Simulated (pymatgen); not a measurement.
# MnBiO₃: powder lines when the lattice is scaled

MnBiO₃ (space group Cc, No. 9); a = 9.685 Å, b = 5.683 Å, c = 9.984 Å and β = 110.5° (computed by DFT). Kinematic patterns for X-rays of 1.2398 Å, computed for this cell and for copies with all axes scaled by −2.0 % and −1.0 %.

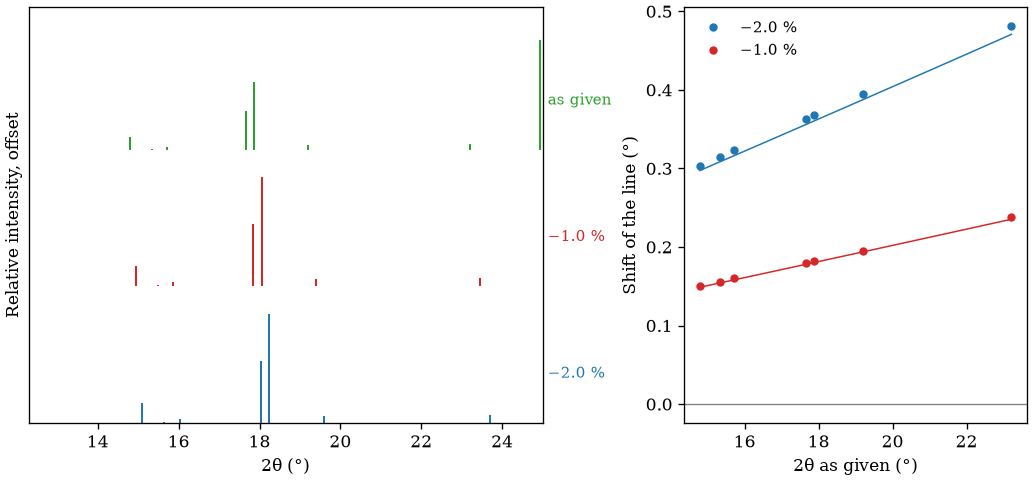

When every axis shrinks by 2.0 %, (110) at 14.79° moves by 0.30° and (112) at 23.21° by 0.48°. Differentiating Bragg's law gives Δ(2θ) = −2 tan θ · Δd/d (the curves on the right), so the same strain shifts lines at high angles most. That's why lattice constants are best taken from them. Whether MnBiO₃ takes this structure at room conditions isn't tested here.

Wall times of the underlying runs (pymatgen, X-ray powder pattern, MnBiO3): 2 runs, 2 to 2.2 s each, on 1 thread of AMD EPYC 7R43 (Zen 3), shared host.
